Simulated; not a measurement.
# Levels of theory for the phonons of BePd (Pm-3m)

Aim: how much do the phonons of BePd (Pm-3m) hang on the functional and the potentials, and what does each cost?

Method: DFT PBEsol, scalar-relativistic, plane waves, PAW, in the first sound run; inputs show where later runs differ.

**1. The structure**

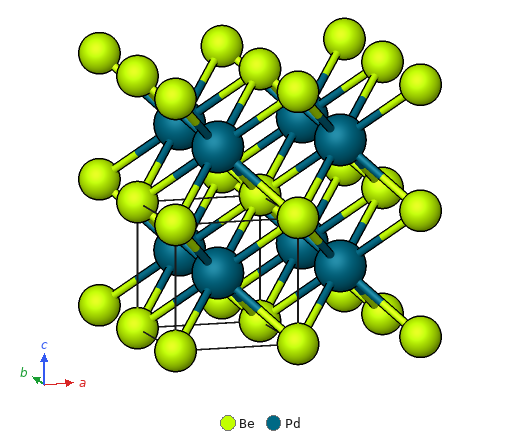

The starting structure, seen slightly off an axis (beryllium green, palladium blue). 2×2×2 cells are drawn. Some periodic images of atoms are drawn too.

**2. Bringing the structure to rest**

The cell and atoms are relaxed, since residual forces and stress would shift the frequencies.

The input, input.yaml:

```yaml
crystal:
  lattice:
    - [2.813, 0.0, 0.0]
    - [0.0, 2.813, 0.0]
    - [0.0, 0.0, 2.813]
  atoms:
    - { symbol: Be, position: [0.0, 0.0, 0.0] }
    - { symbol: Pd, position: [0.5, 0.5, 0.5] }
kpoints:
  mp_grid: { grid: [14, 14, 14] }
hamiltonian:
  xc: pbesol
scf:
  occupations: { method: gaussian, width: 0.1 }
output:
  forces: true
  stress: true
  eigenvalues: true
relax:
  adjacent_minimum: "off"
  f_tol: 0.005
  max_steps: 80
  cell: { stress_tol: 0.05 }
```

Command:

```sh
$ dft run input.yaml --threads 4 --pin off --max-ram 7168MiB --backend cpu --events-out ev --progress --plain --runs-dir out
```

Numbers of over 12 decimals in the logs are rounded to 6 here.

The log of the run:

```text
Engine: dft, aarch64-unknown-linux-gnu
Pseudopotentials: kind: paw
Pseudopotential: Be, paw, valence charge 2, recommended cutoff 420 eV (normal), Be.paw
Pseudopotential: Pd, paw, valence charge 18, recommended cutoff 420 eV (normal), Pd.paw
Functional definition: PBEsol
  exchange = pbesol_x
  correlation = pbesol_c
Crystal: 2 atoms, lattice volume = 22.259 Å³
Basis set: ecut = 420 eV, 461 PW (Γ), exchange–correlation on 40×40×40 points (8 copies of the dense FFT grid, shifted against one another)
Bands: 14, of which v1, the nominal top of the filled ones, is band 10 counted from 1 (9 counted from 0)
Symmetry: 48 space group operations
Space group: Pm-3m (ITA 221), of the structure as read, at distance tolerance 2.8e-5 Å
k-points: 120 of 2744
Non-local potential: Be, projectors of the file, l = 0: 2, l = 1: 2, l = 2: 1
Non-local potential: Pd, projectors of the file, l = 0: 2, l = 1: 2, l = 2: 2, l = 3: 1
PAW form: soft (Blöchl's): semilocal exchange-correlation on the pseudo side does not see the compensation charge
PAW frozen core: Be, regenerated for the run's functional, and the local potential with it (the file was generated under x = pbe(κ = 0.804, μ = 0.219515), c = pbe(β = 0.066725))
PAW frozen core: Pd, regenerated for the run's functional, and the local potential with it (the file was generated under x = pbe(κ = 0.804, μ = 0.219515), c = pbe(β = 0.066725))
PAW one-centre angular grid: Be, 110 points (default); XC on 64 Gauss nodes
PAW one-centre angular grid: Pd, 590 points (default); XC on 64 Gauss nodes
Initial density: superposition of atomic densities (neutral atoms: chi_scale 0, normalization atom), corrected by the library's trained network
Initial wavefunctions: pseudopotential atomic-orbital guess
Functional: x = pbesol(κ = 0.804, μ = 0.123457), c = pbesol(β = 0.046)
SCF iter   1: F=—  HF=-6998.249837 eV  |F-HF|=—  |Δ(HF+E_count)|=         —  Δρ=9.17e-3  dr2=1.90e-2  ethr=1.77e-3  ⟨swp⟩=5.0  Hψ=9528  notcnv=0
preconditioner: auto → none  [metal: Δε(μ)=0.006 eV  Ē_g=10.783 eV  σ=0.100 eV  W_gap=0.03  n_scr=6 (ndim 8)  ℏωp=27.3 eV  f_vac=0.000  D(μ)=0.90/eV (n_scr^D=6)  sad-step TF]
SCF iter   2: F=—  HF=-6998.246519 eV  |F-HF|=—  |Δ(HF+E_count)|=   3.32e-3  Δρ=4.77e-3  dr2=5.62e-3  ethr=9.52e-5  ⟨swp⟩=1.0  Hψ=2640  notcnv=0
SCF iter   3: F=—  HF=-6998.245262 eV  |F-HF|=—  |Δ(HF+E_count)|=   1.26e-3  Δρ=2.70e-4  dr2=9.30e-6  ethr=2.81e-5  ⟨swp⟩=2.6  Hψ=2333  notcnv=0
SCF iter   4: F=—  HF=-6998.245237 eV  |F-HF|=—  |Δ(HF+E_count)|=   2.47e-5  Δρ=4.28e-5  dr2=1.05e-7  ethr=4.65e-8  ⟨swp⟩=2.6  Hψ=2838  notcnv=0
iter 5 did not close the SCF: its close was put off for the readings that it lacked (scf_convergence_deferred on its scf_iter line)
SCF iter   5: F=-6998.245237 eV  HF=-6998.245237 eV  |F-HF|=1.74e-10  |Δ(HF+E_count)|=   8.90e-8  Δρ=2.43e-6  dr2=4.83e-10  ethr=5.27e-10  ⟨swp⟩=2.3  Hψ=2508  notcnv=0
SCF iter   6: F=-6998.245237 eV  HF=-6998.245237 eV  |F-HF|=0.00e0  |Δ(HF+E_count)|=  2.54e-10  Δρ=1.15e-7  dr2=9.98e-13  ethr=2.42e-12  ⟨swp⟩=1.4  Hψ=5185  notcnv=0
SCF 1 converged in 6 iterations: F = -6998.245237 eV  dr2 = 9.98e-13
  greatest PAW one-centre occupation: 0.999 electrons in one spin orbital (limit 2), on the Pd atom at site 1 (counted from 0), in its partial waves of l = 0
relax step   1: F+E_penalty+E_count = -6998.24523749 eV  Δ(F+E_penalty+E_count) = +0.000e0 eV  max|allowed force component| = 4.174e-30 eV/Å  Δτ_max = 0.0000 Å  P = -3.038 GPa  Ω = 22.259 Å³  (6 SCF iters, dr2 threshold 1.00e-7 eV, accepted)
Crystal: 2 atoms, lattice volume = 21.828 Å³
Basis set: ecut = 420 eV, 437 PW (Γ), exchange–correlation on 40×40×40 points (8 copies of the dense FFT grid, shifted against one another)
Initial density: handed on by an earlier stage of this run
Initial wavefunctions: those handed on with the density
iter 1 solved again at ethr=4.07e-5 eV; its pass at ethr=3.10e-3 eV (dr2=8.14e-3 eV) is discarded
SCF iter   1: F=—  HF=-6998.250682 eV  |F-HF|=—  |Δ(HF+E_count)|=         —  Δρ=4.86e-3  dr2=7.80e-3  ethr=4.07e-5  ⟨swp⟩=1.0  Hψ=10577  notcnv=0
preconditioner: auto → none  [metal: Δε(μ)=0.006 eV  Ē_g=10.955 eV  σ=0.100 eV  W_gap=0.03  n_scr=6 (ndim 8)  ℏωp=27.5 eV  f_vac=0.000  D(μ)=0.88/eV (n_scr^D=6)]
SCF iter   2: F=—  HF=-6998.248926 eV  |F-HF|=—  |Δ(HF+E_count)|=   1.76e-3  Δρ=1.34e-3  dr2=4.68e-4  ethr=3.90e-5  ⟨swp⟩=1.1  Hψ=1722  notcnv=0
SCF iter   3: F=—  HF=-6998.248774 eV  |F-HF|=—  |Δ(HF+E_count)|=   1.53e-4  Δρ=2.89e-4  dr2=2.20e-5  ethr=2.34e-6  ⟨swp⟩=1.8  Hψ=1949  notcnv=0
SCF iter   4: F=—  HF=-6998.248742 eV  |F-HF|=—  |Δ(HF+E_count)|=   3.16e-5  Δρ=4.08e-5  dr2=1.16e-7  ethr=1.10e-7  ⟨swp⟩=2.1  Hψ=2125  notcnv=0
iter 5 did not close the SCF: its close was put off for the readings that it lacked (scf_convergence_deferred on its scf_iter line)
SCF iter   5: F=-6998.248742 eV  HF=-6998.248742 eV  |F-HF|=1.30e-9  |Δ(HF+E_count)|=   3.57e-8  Δρ=3.40e-6  dr2=1.63e-9  ethr=5.81e-10  ⟨swp⟩=1.6  Hψ=2166  notcnv=0
SCF iter   6: F=-6998.248742 eV  HF=-6998.248742 eV  |F-HF|=1.82e-12  |Δ(HF+E_count)|=  2.71e-10  Δρ=1.81e-7  dr2=2.02e-12  ethr=8.15e-12  ⟨swp⟩=1.3  Hψ=4955  notcnv=0
SCF 2 converged in 6 iterations: F = -6998.248742 eV  dr2 = 2.02e-12
relax step   2: F+E_penalty+E_count = -6998.24874208 eV  Δ(F+E_penalty+E_count) = -3.505e-3 eV  max|allowed force component| = 4.667e-30 eV/Å  Δτ_max = 0.0000 Å  P = +0.585 GPa  Ω = 21.828 Å³  energy of the carried Pulay correction = +1.155e-4 eV  (6 SCF iters, dr2 threshold 2.00e-7 eV, accepted)
Crystal: 2 atoms, lattice volume = 21.897 Å³
iter 1 solved again at ethr=9.35e-7 eV; its pass at ethr=3.10e-3 eV (dr2=1.87e-4 eV) is discarded
SCF iter   1: F=—  HF=-6998.248920 eV  |F-HF|=—  |Δ(HF+E_count)|=         —  Δρ=7.79e-4  dr2=2.02e-4  ethr=9.35e-7  ⟨swp⟩=1.0  Hψ=9006  notcnv=0
preconditioner: auto → none  [metal: Δε(μ)=0.038 eV  Ē_g=10.984 eV  σ=0.100 eV  W_gap=0.21  n_scr=6 (ndim 8)  ℏωp=27.5 eV  f_vac=0.000  D(μ)=0.91/eV (n_scr^D=6)]
SCF iter   2: F=—  HF=-6998.248875 eV  |F-HF|=—  |Δ(HF+E_count)|=   4.55e-5  Δρ=2.17e-4  dr2=1.26e-5  ethr=9.35e-7  ⟨swp⟩=1.2  Hψ=1778  notcnv=0
SCF iter   3: F=—  HF=-6998.248845 eV  |F-HF|=—  |Δ(HF+E_count)|=   2.99e-5  Δρ=4.41e-5  dr2=4.85e-7  ethr=6.32e-8  ⟨swp⟩=1.8  Hψ=1976  notcnv=0
iter 4 did not close the SCF: its close was put off for the readings that it lacked (scf_convergence_deferred on its scf_iter line)
SCF iter   4: F=-6998.248845 eV  HF=-6998.248845 eV  |F-HF|=5.59e-10  |Δ(HF+E_count)|=   1.03e-7  Δρ=6.29e-6  dr2=2.93e-9  ethr=2.42e-9  ⟨swp⟩=2.0  Hψ=2077  notcnv=0
iter 5 did not close the SCF: its close was put off for the readings that it lacked (scf_convergence_deferred on its scf_iter line)
SCF iter   5: F=-6998.248845 eV  HF=-6998.248845 eV  |F-HF|=5.46e-12  |Δ(HF+E_count)|=   1.05e-9  Δρ=3.40e-7  dr2=1.26e-11  ethr=1.46e-11  ⟨swp⟩=1.8  Hψ=2348  notcnv=0
SCF iter   6: F=-6998.248845 eV  HF=-6998.248845 eV  |F-HF|=9.09e-13  |Δ(HF+E_count)|=  9.09e-13  Δρ=2.34e-8  dr2=2.46e-14  ethr=1.00e-12  ⟨swp⟩=1.0  Hψ=3840  notcnv=0
SCF 3 converged in 6 iterations: F = -6998.248845 eV  dr2 = 2.46e-14
relax step   3: F+E_penalty+E_count = -6998.24884457 eV  Δ(F+E_penalty+E_count) = -1.025e-4 eV  max|allowed force component| = 1.058e-29 eV/Å  Δτ_max = 0.0000 Å  P = -0.017 GPa  Ω = 21.897 Å³  energy of the carried Pulay correction = +9.699e-5 eV  (6 SCF iters, dr2 threshold 2.00e-7 eV, accepted)
Initial wavefunctions: pseudopotential atomic-orbital guess (no wavefunctions were taken with the density)
iter 1 solved again at ethr=5.15e-8 eV; its pass at ethr=3.10e-3 eV (dr2=1.03e-5 eV) is discarded
SCF iter   1: F=—  HF=-6998.248775 eV  |F-HF|=—  |Δ(HF+E_count)|=         —  Δρ=2.48e-5  dr2=2.34e-8  ethr=5.15e-8  ⟨swp⟩=2.8  Hψ=13590  notcnv=0
preconditioner: auto → none  [metal: Δε(μ)=0.038 eV  Ē_g=10.978 eV  σ=0.100 eV  W_gap=0.21  n_scr=6 (ndim 8)  ℏωp=27.5 eV  f_vac=0.000  D(μ)=0.90/eV (n_scr^D=6)]
SCF iter   2: F=—  HF=-6998.248748 eV  |F-HF|=—  |Δ(HF+E_count)|=   2.77e-5  Δρ=1.11e-5  dr2=5.20e-9  ethr=1.17e-10  ⟨swp⟩=2.0  Hψ=2869  notcnv=0
SCF iter   3: F=—  HF=-6998.248748 eV  |F-HF|=—  |Δ(HF+E_count)|=   1.46e-9  Δρ=2.25e-6  dr2=4.50e-10  ethr=2.60e-11  ⟨swp⟩=2.2  Hψ=2589  notcnv=0
SCF iter   4: F=—  HF=-6998.248748 eV  |F-HF|=—  |Δ(HF+E_count)|=  3.46e-11  Δρ=4.12e-7  dr2=2.09e-11  ethr=2.25e-12  ⟨swp⟩=3.0  Hψ=2951  notcnv=0
iter 5 did not close the SCF: its close was put off for the readings that it lacked (scf_convergence_deferred on its scf_iter line)
SCF iter   5: F=-6998.248748 eV  HF=-6998.248748 eV  |F-HF|=0.00e0  |Δ(HF+E_count)|=  3.64e-12  Δρ=4.51e-8  dr2=6.79e-13  ethr=1.00e-12  ⟨swp⟩=1.0  Hψ=1680  notcnv=0
iter 6 did not close the SCF: its close was put off for the readings that it lacked (scf_convergence_deferred on its scf_iter line)
SCF iter   6: F=-6998.248748 eV  HF=-6998.248748 eV  |F-HF|=2.73e-12  |Δ(HF+E_count)|=  2.73e-12  Δρ=1.61e-8  dr2=7.86e-14  ethr=1.00e-12  ⟨swp⟩=1.0  Hψ=1680  notcnv=0
iter 7 did not close the SCF: its close was put off for the readings that it lacked (scf_convergence_deferred on its scf_iter line)
SCF iter   7: F=-6998.248748 eV  HF=-6998.248748 eV  |F-HF|=1.82e-12  |Δ(HF+E_count)|=  3.64e-12  Δρ=9.23e-10  dr2=2.19e-16  ethr=1.00e-12  ⟨swp⟩=1.0  Hψ=1680  notcnv=0
iter 8 did not close the SCF: its close was put off for the readings that it lacked (scf_convergence_deferred on its scf_iter line)
SCF iter   8: F=-6998.248748 eV  HF=-6998.248748 eV  |F-HF|=9.09e-13  |Δ(HF+E_count)|=  2.73e-12  Δρ=1.95e-10  dr2=4.28e-18  ethr=1.00e-12  ⟨swp⟩=1.0  Hψ=1680  notcnv=0
SCF iter   9: F=-6998.248748 eV  HF=-6998.248748 eV  |F-HF|=1.82e-12  |Δ(HF+E_count)|=  1.82e-12  Δρ=1.69e-11  dr2=3.22e-20  ethr=1.00e-12  ⟨swp⟩=1.0  Hψ=3840  notcnv=0
SCF 4 converged in 9 iterations: F = -6998.248748 eV  dr2 = 3.22e-20
relax step   4: F+E_penalty+E_count = -6998.24874776 eV  Δ(F+E_penalty+E_count) = +9.681e-5 eV  max|allowed force component| = 2.638e-30 eV/Å  Δτ_max = 0.0000 Å  P = -0.013 GPa  Ω = 21.897 Å³  stress off target by 1.35e-2 GPa  SCF on the basis re-selected at this cell (its energy is not comparable with the rows above)  (9 SCF iters)
basis re-selected at this cell: Δ(F+E_penalty+E_count) = +9.681e-5 eV, ΔP = +0.004 GPa vs the last step (what re-selecting the basis moved, of the pressure what is left beyond the Pulay correction that the steps carried, after the strain that the cell walked since its last selection, with what the two solves' SCF thresholds leave and, on support functions, any second-order correction that the steps lacked; it is no m [...]
SCF converged after 9 iterations
Free energy (F): -6998.248748 eV
Harris-Foulkes:  -6998.248748 eV  (|F-HF|=1.82e-12)
Internal energy: -6998.244225 eV  (E = F + TS)
E sigma→0 (E₀):  -6998.246487 eV
Entropy (-TS):   -0.004522 eV (-2.261 meV/atom)
Fermi energy:    17.163862 eV
--- Per-component energies (eV) ---
  E_band       = -186.232500
  E_kinetic    = 534.558675
  E_local      = -2184.080750  (includes V_loc(G=0)·N_el)
  E_nonlocal   = 221.948480
  E_hartree    = 902.678443
  E_xc         = -188.529723
  E_vxc        = -233.657871  (∫ρ·V_xc dr)
  E_paw        = -3741.519027  (= ΣΔE_a)
  E_vpaw       = -330.358137  (= ΣTr[D̂ρ^β])
  E_aug_tail   = 0.000216  (compensation charges beyond the density's cutoff)
  E_ewald      = -2543.612596
  E_core_change = 0.312055  (= ΣΔE_core)
  E_smearing   = -0.004522  (= −TS)
  E_closure    = 0.000000  (closes the sum)
  Σ components = -6998.248748   (vs F -6998.248748, Δ=0.00e0)
--- Forces (eV/Å), atoms counted from 1 ---
  atom   1  Be     0.00000000    -0.00000000     0.00000000
  atom   2  Pd    -0.00000000     0.00000000    -0.00000000
  max |Σ_I F_I| component: 5.24e-30 eV/Å
--- Stress (GPa, compression-positive) ---
       -0.013467      -0.000000      -0.000000
       -0.000000      -0.013467      -0.000000
       -0.000000      -0.000000      -0.013467
  P = ⅓ Tr σ = -0.0135 GPa (-0.135 kbar)
--- Band table (eV; the first three rows and the last of 120) ---
  k-point 0: bands = [... 6 lower, 11.4332, 14.8010, 14.8010, 14.8010, 22.5570, 22.5570, 22.5570, 31.5393]
  k-point 1: bands = [... 6 lower, 11.4860, 14.6993, 14.6993, 14.8082, 22.1736, 22.7491, 22.7491, 31.3607]
  k-point 2: bands = [... 6 lower, 11.6361, 14.4324, 14.4324, 14.8282, 21.2327, 23.2879, 23.2879, 30.8821]
  k-point 119: bands = [... 6 lower, 10.6291, 15.9416, 15.9416, 21.9762, 22.7693, 22.7693, 22.7693, 23.9993]
--- Relaxed structure (3 steps of the walk, 3 accepted, 1 SCFs on fresh bases) ---
  F+E_penalty+E_count = -6998.24874776 eV   max|allowed force component| = 2.638e-30 eV/Å   (the final SCF, on the basis selected at the relaxed cell)
  cell:  # Å, volume = 21.8965 Å³
    - [2.797639, 0, 0]
    - [0, 2.797639, 0]
    - [0, 0, 2.797639]
  atoms:
    - { symbol: Be, position: [0, 0, 0] }
    - { symbol: Pd, position: [0.5, 0.5, 0.5] }
```

The job ended after 2.9 s (4 threads of Arm Neoverse V1, shared host; peak memory 0.33 GiB).

The steps of the relaxation:

| step | energy less that of the first step (eV) | largest force component (eV/Å) | pressure (GPa) | volume (Å³) |
| --- | --- | --- | --- | --- |
| 1 | 0.0000 | 0.0000 | -3.04 | 22.26 |
| 2 | -0.0035 | 0.0000 | 0.59 | 21.83 |
| 3 | -0.0036 | 0.0000 | -0.02 | 21.90 |
| 4* | -0.0035 | 0.0000 | -0.01 | 21.90 |

Relaxation steps marked * repeat the geometry before them on a plane-wave basis chosen anew for their cell, so energy and pressure can jump there.

The run keeps the 48 symmetry operations that it works with, so distortions that break them were not tested.

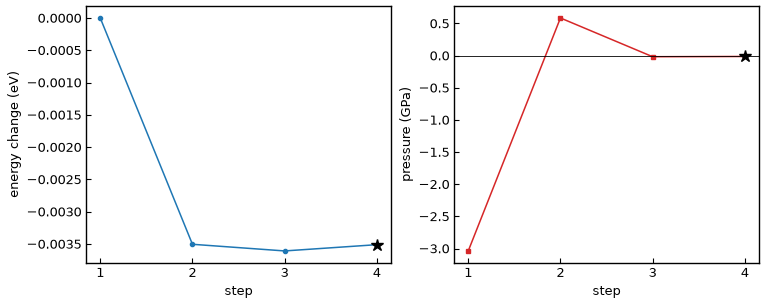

Energy and pressure along the relaxation. Stars mark steps on a basis chosen anew.

| conventional cell, symmetrised | before | after | change |
| --- | --- | --- | --- |
| a (Å) | 2.813 | 2.798 | -0.5 % |
| b (Å) | 2.813 | 2.798 | -0.5 % |
| c (Å) | 2.813 | 2.798 | -0.5 % |
| volume (Å³/atom) | 11.13 | 10.95 | -1.6 % |

Final coordinates:

```xyz
2
Lattice="2.7976 0.0000 0.0000 0.0000 2.7976 0.0000 0.0000 0.0000 2.7976" Properties=species:S:1:pos:R:3 pbc="T T T"
Be    0.0000    0.0000    0.0000
Pd    1.3988    1.3988    1.3988
```

Numbers from this step:

| Property | Result |
| --- | --- |
| pressure | -0.01347 GPa |
| volume per atom | 10.95 Å³ |
| gap on the k-mesh | 0 eV |

In this step the volume went from 11.13 to 10.95 Å³/atom.

**3. Tight relaxation**

Phonons need a cell at rest on their own settings, so the relaxation is repeated with tight tolerances on forces and stress on the k mesh and occupations of the first response run.

The input, input.yaml:

```yaml
crystal:
  lattice:
    - [2.7976391317, 0.0, 0.0]
    - [0.0, 2.7976391317, 0.0]
    - [0.0, 0.0, 2.7976391317]
  atoms:
    - { symbol: Be, position: [0.0, 0.0, 0.0] }
    - { symbol: Pd, position: [0.5, 0.5, 0.5] }
kpoints:
  mp_grid: { grid: [16, 16, 16] }
hamiltonian:
  xc: pbesol
scf:
  occupations: { method: methfessel_paxton, width: 0.15 }
output:
  forces: true
  stress: true
  eigenvalues: true
relax:
  adjacent_minimum: "off"
  f_tol: 0.001
  max_steps: 60
  cell: { stress_tol: 0.01 }
```

The log of the run:

```text
[...]
Crystal: 2 atoms, lattice volume = 21.897 Å³
Basis set: ecut = 420 eV, 437 PW (Γ), exchange–correlation on 40×40×40 points (8 copies of the dense FFT grid, shifted against one another)
Bands: 14, of which v1, the nominal top of the filled ones, is band 10 counted from 1 (9 counted from 0)
Symmetry: 48 space group operations
[...]
k-points: 165 of 4096
[...]
k-point 164: bands = [... 6 lower, 10.6298, 15.9432, 15.9432, 21.9758, 22.7696, 22.7696, 22.7696, 23.9996]
--- Relaxed structure (1 steps of the walk, 1 accepted, 1 SCFs on fresh bases) ---
[...]
cell:  # Å, volume = 21.8965 Å³
    - [2.7976391317, 0.0, 0.0]
    - [0.0, 2.7976391317, 0.0]
    - [0.0, 0.0, 2.7976391317]
  atoms:
    - { symbol: Be, position: [0.0, 0.0, 0.0] }
    - { symbol: Pd, position: [0.500000, 0.500000, 0.500000] }
[key lines of the parts left out:]
SCF converged after 6 iterations
Free energy (F): -6998.246168 eV
Fermi energy:    17.175831 eV
P = ⅓ Tr σ = -0.0025 GPa (-0.025 kbar)
```

Wall time 2.1 s (4 threads); peak memory 0.35 GiB; 7.1 s of CPU time.

Little changed from the start: no atom moved by 0.005 Å and no cell edge by 0.1 %.

This step gave:

```yaml
pressure: -0.002519 GPa
```

The forces vanish by symmetry and the pressure is -0.003 GPa, within the tolerances set. The cell now holds 10.95 Å³/atom.

(Part 1 of 3 ends here.)

[Logs are printed without paths, hosts, clocks, repeated set-up lines and the standing remarks that a program may print on its own settings, such as how far it seeks lower states.]

[Hosts, paths, dates, database ids (printed as entryN), source tags and the programs' standing remarks are cut or masked in the printed files.]
